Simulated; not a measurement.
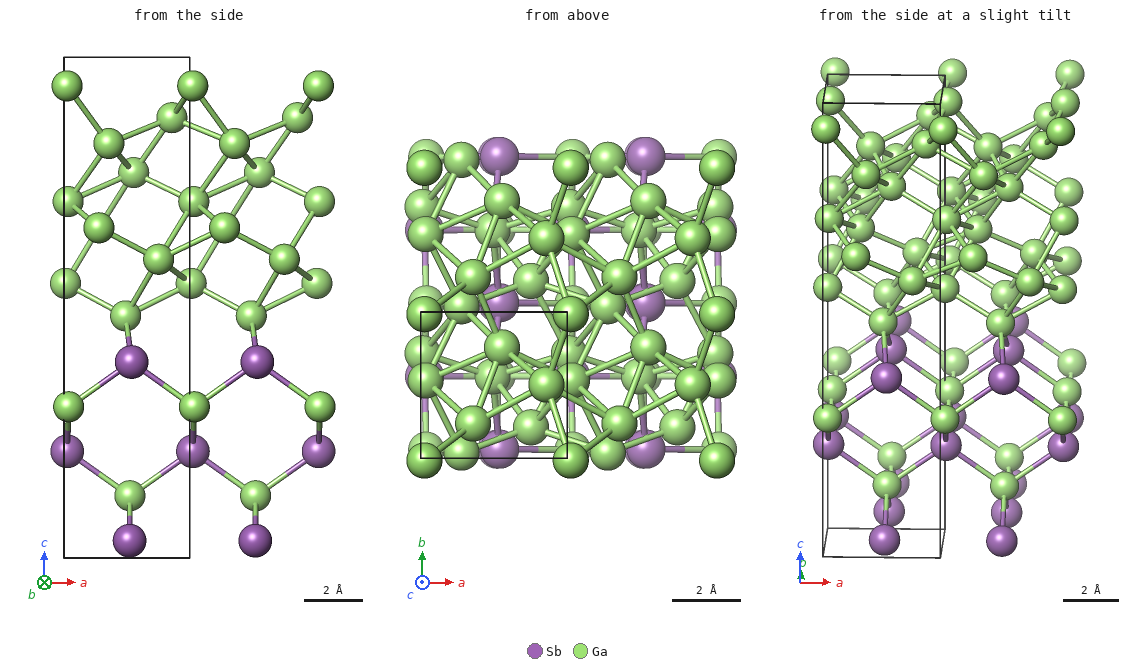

A ball-and-stick picture of a periodic stack of two materials, seen from the side, from above and from the side at a slight tilt; the box is the simulation cell in a reduced setting, and 2×2 cells are drawn in the plane (a layer on the cell's face shows at both ends).

Question: Identify both sides of the interface and their planes.

Answer: GaSb (1 0 0) (F-43m, 6 atoms) and Ga (0 1 0) (Cmce, 8 atoms).

Question: Give the in-plane cell and the period of the stack.

Answer: The in-plane vectors are 4.34 and 4.34 Å long, those of GaSb, to which Ga is strained; the stack repeats after 17.3 Å.

The atoms and the stacking vector were relaxed with DFT r2SCAN, scalar-relativistic, plane waves, PAW, the in-plane cell held. The two parents, named as they started, are listed structures, not always the stable forms, and thin layers can change their stacking on relaxation.

Time and hardware: the r2SCAN cell relaxation behind this (14 atoms in its input) took 44 min of wall time on 8 threads of Intel Xeon Platinum 8259CL (Skylake/Cascade Lake), with a peak memory of 4.2 GiB. The host was shared, and the program was a development build.
